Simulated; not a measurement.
# Where Te_O puts its levels in the gap of Al2O3 (R-3c)

Charge states of Te_O in Al2O3 (R-3c), set against the band edges. Model: a cell of 80 host atoms with 1 O taken out and 1 Te put in.

Main program and level: unnamed code; place-levels on PBEsol runs: charge-transition levels and formation energies with image-charge correction and potential alignment at the atomic sites; PAW set soft_1.

**What experiment says.**

“Multi-petahertz electron interference in Cr:Al2O3 solid-state material” (2018, pmc:5906618) quotes from earlier work for Al2O3, alpha (corundum) (high-purity reference sample): band gap (optical band gap of host from absorption) 8.7 eV [literature value quoted for a high-purity sample; optical absorption edge, temperature …].

This is a report of a sequence of runs, with most program output left out.

## (1) The structure

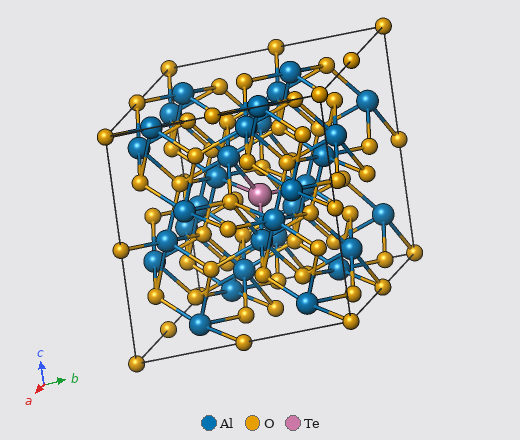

The cell as given, slightly off an axis (aluminium blue, oxygen orange, tellurium pink). Bonds to atoms that aren't drawn are left out. Some periodic images of atoms are drawn too.

The cell holds 80 atoms: 32 Al, 47 O and 1 Te. Cell: a = 10.278 Å, b = 10.278 Å, c = 10.278 Å, α = 55.3°, β = 55.3°, γ = 55.3°. It derives from Al2O3 (space group R-3c). Nearest the centre at fractional (0.625, 0.278, 0.472): Te49 at 0.00 Å, Al2 at 1.86 Å, Al41 at 1.86 Å, Al53 at 1.97 Å, Al54 at 1.97 Å, O16 at 2.53 Å, O80 at 2.53 Å, O58 at 2.62 Å.

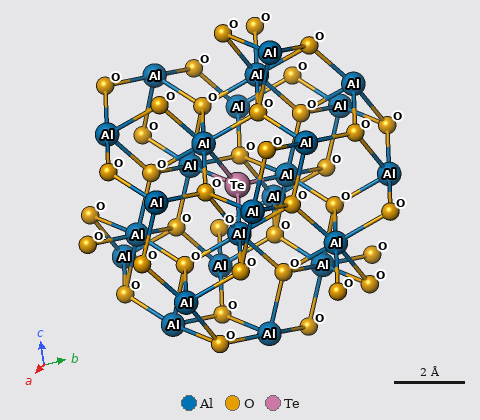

The atoms within 5 Å of the centre.

Known beforehand: the electronic dielectric constant, (3.29, 3.29, 3.26), and the static one, (9.66, 9.66, 11.75), from a response run on this crystal (DFPT, PBEsol) at that run's own cell.

The cell's shortest repeat is 9.5 Å.

## (2) The runs of each charge state

Levels follow from differences of total energies between charge states, each relaxed by itself.

Each atom starts 0.05 Å or so off its site in a random direction: a symmetric start keeps its symmetry, and would miss off-centre moves and Jahn–Teller distortions. Forces are taken at one point at (¼, ¼, ¼). The cell holds 1 electron more than the neutral one, with a uniform background that keeps it neutral on the whole. The electron count is odd, so at least one spin is unpaired; this run locks the moment at 1 μB.

The sampling was tested on the host first: at the k-points planned (1x1x1 shifted 0.25 0.25 0.25) its energy lies 0.004 eV an atom from the dense-mesh value, under the bound of 0.02 eV set for this test; that bounds the host's error, not the defect's.

One state's input; the others differ in charge, spin, start and seed, and in occupations where the table says so.

qm1_M1.relax/input.yaml

```yaml
crystal:
  lattice:
    - [4.77330533, 2.75586912, 8.67524507]
    - [-4.77330533, 2.75586912, 8.67524507]
    - [0.0, -5.51173823, 8.67524507]
  atoms:
    - { symbol: Al, position: [0.3239766, 0.3239766, 0.3239766] }
    - { symbol: Al, position: [0.4260234, 0.4260234, 0.4260234] }
[... 8 atom lines left out ...]
    - { symbol: Al, position: [0.3239766, 0.3239766, 0.8239766] }
[... 4 atom lines left out ...]
    - { symbol: O, position: [0.47208415, 0.125, 0.77791585] }
[... 1 atom line left out ...]
    - { symbol: O, position: [0.375, 0.22208415, 0.52791585] }
[... 1 atom line left out ...]
    - { symbol: O, position: [0.27791585, 0.47208415, 0.625] }
[... 5 atom lines left out ...]
    - { symbol: O, position: [0.47208415, 0.625, 0.27791585] }
[... 14 atom lines left out ...]
    - { symbol: Al, position: [0.8239766, 0.3239766, 0.3239766] }
[... 3 atom lines left out ...]
    - { symbol: O, position: [0.72208415, 0.02791585, 0.375] }
    - { symbol: O, position: [0.97208415, 0.125, 0.27791585] }
    - { symbol: O, position: [0.52791585, 0.375, 0.22208415] }
[... 1 atom line left out ...]
    - { symbol: Te, position: [0.625, 0.27791585, 0.47208415] }
    - { symbol: O, position: [0.77791585, 0.47208415, 0.125] }
[... 2 atom lines left out ...]
    - { symbol: Al, position: [0.5739766, 0.0739766, 0.5739766] }
    - { symbol: Al, position: [0.6760234, 0.1760234, 0.6760234] }
[... 2 atom lines left out ...]
    - { symbol: O, position: [0.52791585, 0.375, 0.72208415] }
    - { symbol: O, position: [0.875, 0.22208415, 0.52791585] }
[... 3 atom lines left out ...]
    - { symbol: Al, position: [0.9260234, 0.9260234, 0.4260234] }
[... 2 atom lines left out ...]
    - { symbol: O, position: [0.72208415, 0.52791585, 0.375] }
[... 7 atom lines left out ...]
    - { symbol: Al, position: [0.5739766, 0.5739766, 0.5739766] }
[... 6 atom lines left out ...]
    - { symbol: O, position: [0.77791585, 0.97208415, 0.625] }
  host:
    repeats: [2, 2, 2]
    atoms:
      - { symbol: Al, position: [0.6479532, 0.6479532, 0.6479532] }
      - { symbol: Al, position: [0.8520468, 0.8520468, 0.8520468] }
      # ... 8 more atoms of the perfect host
total_charge: -1
basis:
  ecutwfc: 420
  xc_grid: 2
hamiltonian:
  xc: pbesol
  pseudopotentials: { kind: paw, paw: { folder: soft_1 }, xc_functional: pbe }
kpoints:
  mp_grid: { grid: [1, 1, 1], shift: [0.25, 0.25, 0.25] }
magnetization:
  spin_polarized: true
  initial_magnetization: 1
  spin_locking: { lock_magnetization: hard }
scf:
  occupations: { method: fixed }
  max_iter: 100
output:
  forces: true
  charged_corrections:
    epsilon: [3.29, 3.29, 3.26]
    static_epsilon: [9.66, 9.66, 11.75]
    defect_position: [0.625, 0.277916, 0.472084]
relax:
  f_tol: 0.02
  max_steps: 80
  random_displacement: { amplitude: 0.05, seed: 1569 }
checkpoint:
  write: "../qm1_M1.relax.run"
  compress: false
  write_wavefunctions: true
  write_every: 100000
```

The run is started by

```bash
> dft run input.yaml --threads 4 --pin off --max-ram 7536MiB --backend cpu --events-out ev --progress --plain --runs-dir out
```

The relaxed structure is kept and the sampling changed to a 2×2×2 shifted mesh.

The run of this state that the levels use, under PBEsol:

qm1_M1.point/input.yaml

```yaml
crystal:
  checkpoint: "../qm1_M1.relax.run"
  host: checkpoint
total_charge: -1
basis:
  ecutwfc: 420
  xc_grid: 2
hamiltonian:
  xc: pbesol
  pseudopotentials: { kind: paw, paw: { folder: soft_1 }, xc_functional: pbe }
kpoints:
  mp_grid: { grid: [2, 2, 2], shift: [0.5, 0.5, 0.5] }
magnetization:
  spin_polarized: true
  initial_magnetization: 1
  spin_locking: { lock_magnetization: hard }
scf:
  occupations: { method: fermi_dirac, width: 0.01 }
  max_iter: 100
output:
  forces: true
  eigenvalues: true
  charged_corrections:
    epsilon: [3.29, 3.29, 3.26]
    static_epsilon: [9.66, 9.66, 11.75]
    defect_position: [0.625, 0.277916, 0.472084]
  eigenstates: { localisation: true }
  populations: true
  efg: {}
  band_densities: [{ bands: [v1, v1] }, { bands: [c1, c1] }]
  write_density: true
  write_potential: true
  volumetric_format: npy
checkpoint:
  read: "../qm1_M1.relax.run"
  write: "../qm1_M1.point.run"
  compress: false
  write_wavefunctions: false
  write_every: 100000
```

Relaxations under PBEsol at one point at (¼, ¼, ¼); times on 4 threads of Arm Neoverse V1, shared host:

```csv
charge,moment (μB),occupations,outcome,steps,largest displacement against the far atoms (Å),time
−1,1,fixed,converged,6,0.52,1.8 min
0,0,fixed,converged,6,0.52,55 s
+1,1,fixed,converged,14,1.12,4.2 min
```

Single points under PBEsol at a 2×2×2 shifted mesh; times on 4 threads of Arm Neoverse V1, shared host:

```csv
charge,moment (μB),occupations,outcome,time
−1,1,fermi-dirac,converged,2.6 min
0,0,fermi-dirac,converged,67 s
+1,1,fermi-dirac,converged,2.7 min
```

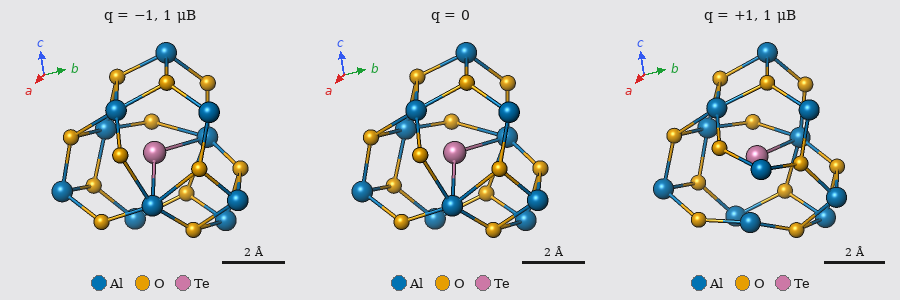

The structures near the centre after relaxation with PBEsol, by charge.

Distances (Å) from Te49 to the nearest atoms after relaxation with PBEsol:

```csv
charge,moment (μB),1.,2.,3.,4.,5.,6.
−1,1,Al 2.26,Al 2.26,Al 2.36,Al 2.36,O 2.77,O 2.77
0,0,Al 2.26,Al 2.26,Al 2.35,Al 2.35,O 2.77,O 2.78
+1,1,Al 2.34,Al 2.36,Al 2.38,O 2.40,Al 2.58,O 2.67
```

## (3) Placing the levels, PBEsol

A charged cell interacts with its images and the background, and its potential has another zero than the host's. place-levels removes the first by a point-charge model, screened by the static dielectric constant since the ions have relaxed around the charge, and the second by comparing potentials at atoms far from the defect.

The host is a run of the defect-free crystal in the same cutoffs, grids and k-points, so that basis and sampling errors cancel in part in the differences. The host is run in a cell of 10 atoms on a matching mesh. Its band edges are searched through the zone by a band path, so the gap is smaller than, or equal to, that on the mesh. Chemical potentials are energies per atom of O (O2 molecule) and Te (trigonal tellurium), run with the same functional and cutoff.

levels.point.yaml

```yaml
host:
  run: host.point.run
states: [qm1_M1.point.run, q0.point.run, qp1_M1.point.run]
geometry_from:
  qm1_M1.point.run: qm1_M1.relax.run
  q0.point.run: q0.relax.run
  qp1_M1.point.run: qp1_M1.relax.run
  host.point.run: host.relax.run
chemical_potentials:
  O:
    energy: -558.291301
    dataset: <sha256 of the dataset>
  Te:
    energy: -6901.600714
    dataset: <sha256 of the dataset>
epsilon: [3.29, 3.29, 3.26]
static_epsilon: [9.66, 9.66, 11.75]
vertical:
  - { from: qm1_M1.point.run, to: qm1_M1.point_neutral.run }
  - { from: qp1_M1.point.run, to: qp1_M1.point_neutral.run }
```

The run is started by

```bash
> dft place-levels levels.point.yaml -- --threads 4 --pin off --max-ram 7536MiB
```

Elapsed: 0.38 s, on 4 threads of Arm Neoverse V1, shared host.

Levels between the charges placed, in eV above the valence top:

```csv
,gap (eV),(+1/0),(0/−1)
PBEsol,6.04,2.75,6.06
```

Corrections by state:

```csv
charge,moment (μB),image terms and alignment (eV),band filling (eV),ε used,"over the lowest of its charge, as the program ranks them, band filling apart (eV)"
+1,1.0,0.605,-,"principal values (9.66, 9.66, 11.75)",0.000
0,0.0,0.000,-,-,0.000
−1,1.0,-0.316,-1.145,"principal values (9.66, 9.66, 11.75)",0.000
```

The charged structures listed were also run neutral, and place-levels reads from each pair, by the potential or the spins, how wide the charge is by which they differ; that can be the carrier of either run.

```csv
charge,rms radius (Å),spread where it is widest against the cell (Å),wide from (Å),reading
+1,1.7,1.35,1.36,narrow
−1,5.8,3.40,1.36,wide
```

The neutral runs of these pairs need not share the spin of the lowest neutral state, and very wide values only mean spread over the cell.

From the program's caveats on the states, each cut to its opening words:

- charge +1 (1 μB): its alignment with the host at atomic sites is doubtful: the mean over the far sites moves by -0.0731 eV from their farther parts to their nearer, more than [...]
- charge +1 (1 μB): its displacements don't fall off away from the defect: farther atoms stand 0.041 Å off the host's places
- charge −1 (1 μB): it parts from the run at its places by a charge that spreads by about 3.4 Å along one vector (1.4 Å or more is wide), by its potential at epsilon [3.29, 3.29, [...]
- charge −1 (1 μB): a band-filling correction moves a carrier to the host's band edge, which changes its energy by -1.145 eV
- charge −1 (1 μB): its displacements don't fall off away from the defect: farther atoms stand 0.023 Å off the host's places
- charge −1 (1 μB): its moments are held at its close (magnetization.spin_locking), by a field of 0.423 eV a Bohr magneton, and its energy and levels are of the state that this [...]

The host's formation energy from the elements is -3.093 eV per atom; it sets how far the chemical potentials can move.

Limit set by the element alone; other compounds of these elements are not counted. Chemical potentials from the elements' reference states: Al 0.00 eV, O -5.15 eV, Te 0.00 eV. Formation energy by charge state (Al-rich; gap 6.04 eV):

```csv
charge,at valence top (eV),at conduction bottom (eV),correction included (eV)
+1,6.29,12.32,0.60
0,9.03,9.03,0.00
−1,15.10,9.06,-1.46
```

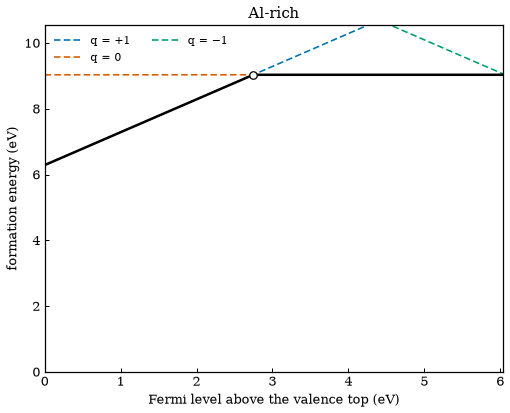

Formation energy against Fermi level; the thick line follows the lowest charge state and circles mark the transition levels.

Limit set by the element alone; other compounds of these elements are not counted. Chemical potentials from the elements' reference states: O 0.00 eV, Al -7.73 eV, Te 0.00 eV. Formation energies (O-rich), with the Fermi level at the valence top and at the conduction bottom (gap 6.04 eV):

```csv
charge,at valence top (eV),at conduction bottom (eV),correction included (eV)
+1,11.44,17.48,0.60
0,14.19,14.19,0.00
−1,20.25,14.21,-1.46
```

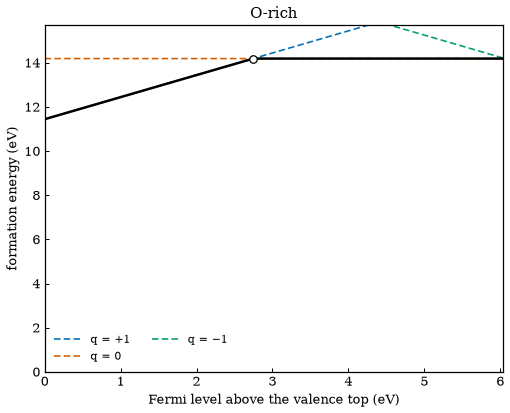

Formation energy against Fermi level; the thick line follows the lowest charge state and circles mark the transition levels.

## (4) Effect of the sampling

The relaxations' own energies give the levels at their sampling, for comparison.

levels.relax_mesh.yaml

```yaml
host:
  run: host.relax.run
states: [qm1_M1.relax.run, q0.relax.run, qp1_M1.relax.run]
chemical_potentials:
  O:
    energy: -558.291301
    dataset: <sha256 of the dataset>
  Te:
    energy: -6901.600714
    dataset: <sha256 of the dataset>
```

The run is started by

```bash
> dft place-levels levels.relax_mesh.yaml -- --threads 4 --pin off --max-ram 7536MiB
```

It took 0.13 s on 4 threads.

Levels between neighbouring charges, in eV above the valence top:

```csv
,gap (eV),(+1/0),(0/−1)
"one point at (¼, ¼, ¼)",6.04,2.77,6.07
a 2×2×2 shifted mesh,6.04,2.75,6.06
```

Going from one point at (¼, ¼, ¼) to a 2×2×2 shifted mesh moves the levels that carry no band-filling term by up to 0.02 eV and formation energies against the elements by up to 0.03 eV; band-filling terms, which differ between samplings, are in these energies.

## (5) Summary of results

```json
{"gap of the host": "6.04 eV (PBEsol)", "level (plus 1/0)": "2.75 eV above the valence top", "level (0/minus 1)": "6.06 eV above the valence top, past the conduction bottom (7.21 eV above the valence top without the band-filling term)", "lowest of the charges placed, just above the valence top (0.02 eV)": "+1", "lowest of the charges placed, just below the conduction bottom (0.02 eV)": "0", "lowest formation energy at mid-gap of the charges run, Al-rich": "9.03 eV", "lowest formation energy at mid-gap of the charges run, O-rich": "14.19 eV"}
```

**Reading.** Of the charges placed (−1, 0 and +1), the lowest changes at 2.75 eV (+1/0) above the valence top, in a gap of 6.04 eV. Charges above +1 were not placed, so these runs say nothing of levels that involve them. States placed: +1 at 1 μB; 0 at 0 μB; −1 at 1 μB. Other spin states or structures, where not listed, weren't placed. The program finds carriers beyond a band edge of the host and adds a band-filling term at charge −1 (-1.14 eV); steps to such a charge show no bound level, and a defect level inside a band would be read the same way. Te is taken at its element; compounds, which aren't counted here, bound the chemical potentials and would shift these formation energies. Going from one point at (¼, ¼, ¼) to a 2×2×2 shifted mesh moves the levels that carry no band-filling term by up to 0.02 eV and formation energies against the elements by up to 0.03 eV; band-filling terms, which differ between samplings, are in these energies. The program doubts the alignment of potentials for at least one state, a sign that the cell is small. Keep in mind: PBEsol makes the gap too small and tends to spread out bound carriers; where a gas molecule sets a chemical potential or the host's formation energy, its binding is uncorrected; spin–orbit coupling, which can matter with heavy atoms, is left out.

Comparison with the measured values:

| quantity | measured | PBEsol |
| --- | --- | --- |
| band gap (least gap of the host; the measured gap is an optical one, which needn't be the least gap) (eV) | 8.7 | 6.04 (-2.66 eV) |

Measured values from pmc:5906618 (2018).

Verdict: The band gap is off by -2.66 eV: a clear miss. Local and semilocal functionals usually give gaps below the measured ones. An optical gap can lie under the band gap by the exciton's binding. Zero-point and thermal motion shift the measured gap.

[Logs are printed without paths, hosts, clocks, repeated set-up lines and the standing remarks that a program may print on its own settings, such as how far it seeks lower states.]

[Hosts, paths, dates, database ids (printed as entryN), source tags and the programs' standing remarks are cut or masked in the printed files.]

[Where a table of states has a column of steps, it counts the stored structures, which are thinned; the runs took as many ionic steps or more.]

[A defect's name tells the site on which it was built; relaxed atoms can leave that site.]

[For some hosts the program warned that the k-mesh of the response run may be too coarse for force constants and the static dielectric constant; such warnings are not shown here.]
